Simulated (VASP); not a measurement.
# ZrO2: O into a neighbouring O vacancy, part 2 of 7

Wanted: the minimum-energy path in ZrO2 for this move: O into a neighbouring O vacancy. The start is a computed cell from the Materials Project.

VASP 6.6.1; PBEsol; plane waves and PAW (Zr_sv, O).

So far. Step 2 (Relax the host): The run ended after 3 ionic steps, 0.005 eV below its first step, once forces and stress met EDIFFG = -0.02.

## Step 3: Relax the start

System of this step: Zr12O23. The cell holds 35 atoms: 12 Zr and 23 O. Cell: a = 7.166 Å, b = 7.166 Å, c = 10.749 Å, α = 60.0°, β = 60.0°, γ = 60.0°. It derives from ZrO2. Nearest the centre at fractional (0.250, 0.250, 0.333): O25 at 1.26 Å, Zr5 at 1.78 Å, Zr8 at 1.81 Å, O18 at 2.82 Å, O28 at 2.83 Å, O15 at 2.83 Å, O31 at 2.84 Å, O30 at 2.84 Å. The cell carries charge +2.

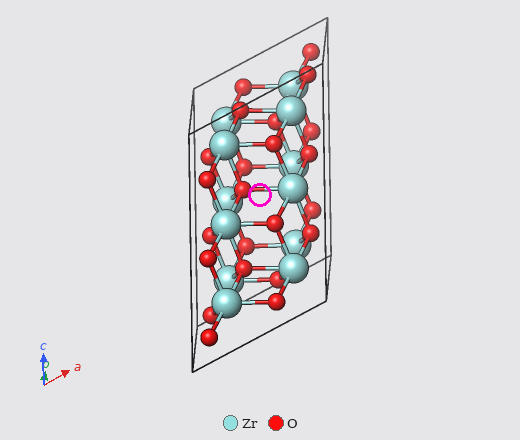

The cell of this step (zirconium light teal, oxygen red). A ring marks the centre wherever it is empty.

A path needs two true minima; the start is relaxed with symmetry off.

This cell carries charge +2, set by NELECT and balanced by a uniform background.

INCAR

```
SYSTEM = Zr12O23
PREC = Normal
ENCUT = 400
EDIFF = 1E-05
NELM = 120
ISMEAR = 0
SIGMA = 0.05
LREAL = Auto
ALGO = Fast
GGA = PS
NELECT = 280
NBANDS = 168
LASPH = .TRUE.
LORBIT = 11
LWAVE = .FALSE.
LCHARG = .FALSE.
KPAR = 6
IBRION = 2
NSW = 60
ISIF = 2
EDIFFG = -0.05
POTIM = 0.4
MAXMIX = 40
ISYM = 0
```

POSCAR

```
Zr12O23
1.0
    0.0000000000      5.0672024918      5.0672024918
    5.0672024918      0.0000000000      5.0672024918
    7.6008037377      7.6008037377      0.0000000000
Zr O
12 23
Direct
    0.0015915508     -0.0002873319      0.0011008905
    0.0052393558     -0.0034775372      0.3322226929
    0.0029259611     -0.0014870117      0.6662451224
    0.0005545520      0.5016032974     -0.0002949139
    0.0001804247      0.4979166740      0.3327843851
   -0.0016805740      0.5005262615      0.6678915701
    0.5010515830     -0.0010194462     -0.0013778055
    0.5050844446     -0.0011109530      0.3333487746
    0.5012775829     -0.0019673998      0.6608443829
    0.5016836812      0.4991740778     -0.0005602951
    0.4928807571      0.5056288544      0.3351534342
    0.4985534321      0.5040636465      0.6693327153
    0.3730924306      0.3775685446      0.5802684649
    0.3710143831      0.3762889548      0.9160942124
    0.3730837989      0.8765283344      0.2487915418
    0.3738826410      0.8741190507      0.5841718774
    0.3762201351      0.8750462374      0.9181981715
    0.8770690756      0.3709517652      0.2505458134
    0.8729545305      0.3806548268      0.5818767847
    0.8719557465      0.3768053077      0.9154103353
    0.8734932533      0.8726300983      0.2517222938
    0.8766581298      0.8714996323      0.5827530803
    0.8727802871      0.8707120299      0.9201449995
    0.1263276201      0.1224980560      0.0856706676
    0.1285848280      0.1224155130      0.4162561611
    0.1196263899      0.1245249460      0.7526740404
    0.1258673552      0.6271928100      0.0815819886
    0.1190408042      0.6262419456      0.4163482092
    0.1233338590      0.6241391318      0.7528994268
    0.6268057828      0.1250429862      0.0833019161
    0.6235897842      0.1260359330      0.4182817014
    0.6231523071      0.1179636813      0.7540097720
    0.6225258665      0.6218483510      0.0850695888
    0.6247599270      0.6286441003      0.4151129992
    0.6289737684      0.6258369476      0.7491115644
```

KPOINTS

```
Automatic mesh
0
Gamma
2 2 2
0 0 0
```

The projector-augmented-wave data sets are Zr_sv and O (PBE family, release 64).

Run with:

```console
> mpirun -np 6 vasp_std
```

Log:

```text
[banner, memory and clock lines left out]
running    6 mpi-ranks, on    1 nodes
 distrk:  each k-point on    1 cores,    6 groups
 distr:  one band on    1 cores,    1 groups

 POSCAR found type information on POSCAR ZrO
 POSCAR found :  2 types and      35 ions
 [... a notice as in an earlier step ...]

 [... a notice as in an earlier step ...]

 LDA part: xc-table for (Slater+PW92), standard interpolation
 POSCAR, INCAR and KPOINTS ok, starting setup
 FFT: planning ... GRIDC
 FFT: planning ... GRID_SOFT
 FFT: planning ... GRID
 WAVECAR not read
 entering main loop
       N       E                     dE             d eps       ncg     rms          rms(c)
DAV:   1     0.246613554097E+04    0.24661E+04   -0.13639E+05  2688   0.141E+03
DAV:   2    -0.191308735185E+03   -0.26574E+04   -0.25676E+04  3168   0.441E+02
DAV:   3    -0.415402858313E+03   -0.22409E+03   -0.22263E+03  3424   0.121E+02
DAV:   4    -0.432832171603E+03   -0.17429E+02   -0.17411E+02  4368   0.271E+01
DAV:   5    -0.434045441686E+03   -0.12133E+01   -0.12132E+01  3544   0.503E+00BRMIX: very serious problems
 the old and the new charge density differ
 old charge density:   282.00000 new  279.99998
BRMIX: very serious problems
 the old and the new charge density differ
 old charge density:   282.00000 new  279.99998
BRMIX: very serious problems
 the old and the new charge density differ
 old charge density:   282.00000 new  279.99998
BRMIX: very serious problems
 the old and the new charge density differ
 old charge density:   282.00000 new  279.99998
BRMIX: very serious problems
 the old and the new charge density differ
 old charge density:   282.00000 new  279.99998
BRMIX: very serious problems
 the old and the new charge density differ
 old charge density:   282.00000 new  279.99998
    0.843E+01
RMM:   6    -0.362899079761E+03    0.71146E+02   -0.30079E+02  2721   0.347E+01    0.396E+01
RMM:   7    -0.367290596640E+03   -0.43915E+01   -0.85254E+01  3953   0.134E+01    0.153E+01
RMM:   8    -0.366633667599E+03    0.65693E+00   -0.28106E+01  2955   0.113E+01    0.102E+01
RMM:   9    -0.365669485154E+03    0.96418E+00   -0.27763E+00  3324   0.476E+00    0.301E+00
RMM:  10    -0.365731129849E+03   -0.61645E-01   -0.42462E+00  3821   0.367E+00    0.234E+00
RMM:  11    -0.365707440618E+03    0.23689E-01   -0.11657E+00  3843   0.221E+00    0.766E-01
RMM:  12    -0.365778504834E+03   -0.71064E-01   -0.67705E-01  4630   0.132E+00    0.118E+00
RMM:  13    -0.365772785000E+03    0.57198E-02   -0.26168E-01  4359   0.944E-01    0.367E-01
RMM:  14    -0.365783877136E+03   -0.11092E-01   -0.13224E-01  4622   0.540E-01    0.197E-01
RMM:  15    -0.365786421309E+03   -0.25442E-02   -0.31290E-02  4707   0.335E-01    0.170E-01
RMM:  16    -0.365787594569E+03   -0.11733E-02   -0.15891E-02  4634   0.195E-01    0.109E-01
RMM:  17    -0.365788141761E+03   -0.54719E-03   -0.55871E-03  4756   0.125E-01    0.122E-01
RMM:  18    -0.365788380641E+03   -0.23888E-03   -0.23496E-03  4705   0.819E-02    0.720E-02
RMM:  19    -0.365788508514E+03   -0.12787E-03   -0.25537E-03  4619   0.118E-01    0.244E-01
RMM:  20    -0.365788657486E+03   -0.14897E-03   -0.10683E-03  4538   0.567E-02    0.301E-01
WARNING in EDDRMM: call to ZHEGV failed, returncode =   6  3    113
WARNING in EDDRMM: call to ZHEGV failed, returncode =   8  4    116
RMM:  21    -0.365788537852E+03    0.11963E-03   -0.43782E-04  4025   0.691E-02    0.122E-01
RMM:  22    -0.365788515203E+03    0.22648E-04   -0.17806E-04  4181   0.353E-02    0.680E-02
RMM:  23    -0.365788509652E+03    0.55511E-05   -0.10089E-04  3476   0.216E-02    0.412E-02
RMM:  24    -0.365788510106E+03   -0.45380E-06   -0.56615E-05  2246   0.137E-02
   1 F= -.36578851E+03 E0= -.36578851E+03  d E =-.365789E+03
 curvature:   0.00 expect dE= 0.000E+00 dE for cont linesearch  0.000E+00
 trial: gam= 0.00000 g(F)=  0.460E+01 g(S)=  0.000E+00 ort = 0.000E+00 (trialstep = 0.100E+01)
 search vector abs. value=  0.460E+01
 bond charge predicted
       N       E                     dE             d eps       ncg     rms          rms(c)
DAV:   1    -0.365514055486E+03    0.27445E+00   -0.81263E+02  2816   0.892E+01    0.109E+01
RMM:   2    -0.378342471883E+03   -0.12828E+02   -0.86060E+01  2688   0.270E+01    0.520E+01
RMM:   3    -0.377166834625E+03    0.11756E+01   -0.15112E+01  3228   0.106E+01    0.404E+01
RMM:   4    -0.370791978296E+03    0.63749E+01   -0.57098E+00  2784   0.687E+00    0.297E+01
RMM:   5    -0.370543113281E+03    0.24887E+00   -0.28289E+00  3720   0.531E+00    0.246E+01
RMM:   6    -0.371500536502E+03   -0.95742E+00   -0.97590E-01  4016   0.335E+00    0.222E+01
RMM:   7    -0.369114619144E+03    0.23859E+01   -0.48483E+00  4206   0.602E+00    0.174E+01
RMM:   8    -0.368600786155E+03    0.51383E+00   -0.10535E+00  3718   0.268E+00    0.125E+01
RMM:   9    -0.368285824145E+03    0.31496E+00   -0.65008E-01  3999   0.170E+00    0.948E+00
RMM:  10    -0.368211200715E+03    0.74623E-01   -0.16063E-01  4475   0.719E-01    0.846E+00
RMM:  11    -0.368165071696E+03    0.46129E-01   -0.47486E-02  4388   0.612E-01    0.676E+00
RMM:  12    -0.368017454528E+03    0.14762E+00   -0.28968E-01  4310   0.104E+00    0.366E+00
RMM:  13    -0.367988031142E+03    0.29423E-01   -0.96235E-02  4535   0.513E-01    0.259E+00
RMM:  14    -0.367979882279E+03    0.81489E-02   -0.23497E-02  4502   0.349E-01    0.176E+00
RMM:  15    -0.367968861302E+03    0.11021E-01   -0.41229E-02  4466   0.377E-01    0.925E-01
RMM:  16    -0.367968658082E+03    0.20322E-03   -0.10449E-02  4590   0.200E-01    0.558E-01
RMM:  17    -0.367968415690E+03    0.24239E-03   -0.44475E-03  4673   0.131E-01    0.323E-01
RMM:  18    -0.367968454876E+03   -0.39185E-04   -0.25329E-03  4604   0.925E-02    0.195E-01
RMM:  19    -0.367968531578E+03   -0.76703E-04   -0.14892E-03  4623   0.864E-02    0.685E-02
WARNING in EDDRMM: call to ZHEGV failed, returncode =   8  4     70
RMM:  20    -0.367968540054E+03   -0.84751E-05   -0.52259E-04  4396   0.482E-02    0.360E-02
WARNING in EDDRMM: call to ZHEGV failed, returncode =   6  3     90
RMM:  21    -0.367968565498E+03   -0.25444E-04   -0.26075E-04  4256   0.293E-02    0.307E-02
RMM:  22    -0.367968576276E+03   -0.10778E-04   -0.91086E-05  3067   0.196E-02    0.316E-02
WARNING in EDDRMM: call to ZHEGV failed, returncode =   8  4     50
RMM:  23    -0.367968571611E+03    0.46647E-05   -0.78147E-05  3330   0.228E-02
   2 F= -.36796857E+03 E0= -.36796857E+03  d E =-.218006E+01
[... from here on, the cycles between the ionic steps are left out ...]
   3 F= -.36799573E+03 E0= -.36799573E+03  d E =-.220722E+01
[...]
WARNING in EDDRMM: call to ZHEGV failed, returncode =   6  3     54
   4 F= -.36853548E+03 E0= -.36853548E+03  d E =-.539743E+00
   5 F= -.36865720E+03 E0= -.36865720E+03  d E =-.661468E+00
   6 F= -.36890104E+03 E0= -.36890104E+03  d E =-.243835E+00
[...]
WARNING in EDDRMM: call to ZHEGV failed, returncode =   6  3     49
   7 F= -.36891101E+03 E0= -.36891101E+03  d E =-.253805E+00
[...]
WARNING in EDDRMM: call to ZHEGV failed, returncode =   6  3     88
   8 F= -.36905014E+03 E0= -.36905014E+03  d E =-.139139E+00
   9 F= -.36905660E+03 E0= -.36905660E+03  d E =-.145589E+00
  10 F= -.36912744E+03 E0= -.36912744E+03  d E =-.708415E-01
[...]
WARNING in EDDRMM: call to ZHEGV failed, returncode =   6  3     69
  11 F= -.36913406E+03 E0= -.36913406E+03  d E =-.774670E-01
[...]
WARNING in EDDRMM: call to ZHEGV failed, returncode =   8  4     64
  12 F= -.36919286E+03 E0= -.36919286E+03  d E =-.587942E-01
  13 F= -.36923092E+03 E0= -.36923092E+03  d E =-.968616E-01
[...]
WARNING in EDDRMM: call to ZHEGV failed, returncode =   8  4     59
  14 F= -.36927580E+03 E0= -.36927580E+03  d E =-.448715E-01
[...]
WARNING in EDDRMM: call to ZHEGV failed, returncode =   6  3     70
  15 F= -.36928959E+03 E0= -.36928959E+03  d E =-.586680E-01
[...]
WARNING in EDDRMM: call to ZHEGV failed, returncode =   6  3     63
[...]
WARNING in EDDRMM: call to ZHEGV failed, returncode =   6  3     81
WARNING in EDDRMM: call to ZHEGV failed, returncode =   6  3    107
  16 F= -.36931062E+03 E0= -.36931062E+03  d E =-.210308E-01
  17 F= -.36931063E+03 E0= -.36931063E+03  d E =-.210424E-01
  18 F= -.36931822E+03 E0= -.36931822E+03  d E =-.759074E-02
  19 F= -.36931920E+03 E0= -.36931920E+03  d E =-.856567E-02
[...]
WARNING in EDDRMM: call to ZHEGV failed, returncode =   6  3     49
WARNING in EDDRMM: call to ZHEGV failed, returncode =   8  4     51
WARNING in EDDRMM: call to ZHEGV failed, returncode =   6  3    110
  20 F= -.36932285E+03 E0= -.36932285E+03  d E =-.365214E-02
  21 F= -.36932296E+03 E0= -.36932296E+03  d E =-.376440E-02
  22 F= -.36932610E+03 E0= -.36932610E+03  d E =-.313613E-02
  23 F= -.36932663E+03 E0= -.36932663E+03  d E =-.367065E-02
  24 F= -.36932670E+03 E0= -.36932670E+03  d E =-.373114E-02
[...]
WARNING in EDDRMM: call to ZHEGV failed, returncode =   8  4     56
WARNING in EDDRMM: call to ZHEGV failed, returncode =   8  4     62
  25 F= -.36932871E+03 E0= -.36932871E+03  d E =-.201126E-02
  26 F= -.36932895E+03 E0= -.36932895E+03  d E =-.225493E-02
[...]
WARNING in EDDRMM: call to ZHEGV failed, returncode =   6  3    118
[...]
WARNING in EDDRMM: call to ZHEGV failed, returncode =   6  3    109
  27 F= -.36932980E+03 E0= -.36932980E+03  d E =-.854657E-03
  28 F= -.36932983E+03 E0= -.36932983E+03  d E =-.875153E-03
 curvature:  -1.27 expect dE=-0.816E-03 dE for cont linesearch -0.347E-05
 trial: gam= 0.46284 g(F)=  0.641E-03 g(S)=  0.000E+00 ort = 0.924E-04 (trialstep = 0.131E+01)
 search vector abs. value=  0.140E-02
 bond charge predicted
       N       E                     dE             d eps       ncg     rms          rms(c)
DAV:   1    -0.369329559237E+03    0.26203E-03   -0.46278E-01  2752   0.215E+00    0.117E-01
RMM:   2    -0.369330297775E+03   -0.73854E-03   -0.79409E-03  2853   0.281E-01    0.726E-02
RMM:   3    -0.369330355675E+03   -0.57900E-04   -0.14367E-03  3900   0.856E-02    0.585E-02
RMM:   4    -0.369330304027E+03    0.51649E-04   -0.46022E-04  3917   0.417E-02    0.275E-02
RMM:   5    -0.369330313790E+03   -0.97634E-05   -0.15263E-04  3334   0.207E-02    0.263E-02
WARNING in EDDRMM: call to ZHEGV failed, returncode =   6  3     49
RMM:   6    -0.369330314226E+03   -0.43579E-06   -0.47839E-05  2629   0.123E-02
  29 F= -.36933031E+03 E0= -.36933031E+03  d E =-.488888E-03
 trial-energy change:   -0.000489  1 .order   -0.000512   -0.000893   -0.000131
 step:   1.5308(harm=  1.5308)  dis= 0.00286  next Energy=  -369.330349 (dE=-0.523E-03)
 reached required accuracy - stopping structural energy minimisation
```

It took 43 min on 6 MPI ranks of Intel Xeon Platinum 8259CL at 2.50GHz (Skylake/Cascade Lake), shared host; peak memory 2.7 GiB.

(Part 2 of 7 ends here.)

[Lines on the potential files, build, host, timing and source positions are cut from VASP's logs without a mark.]

[Logs are printed without paths, hosts, clocks, repeated set-up lines and the standing remarks that a program may print on its own settings, such as how far it seeks lower states.]

[Hosts, paths, dates, database ids (printed as entryN), source tags and the programs' standing remarks are cut or masked in the printed files.]

[Runs that stopped without an error message from VASP are left out.]
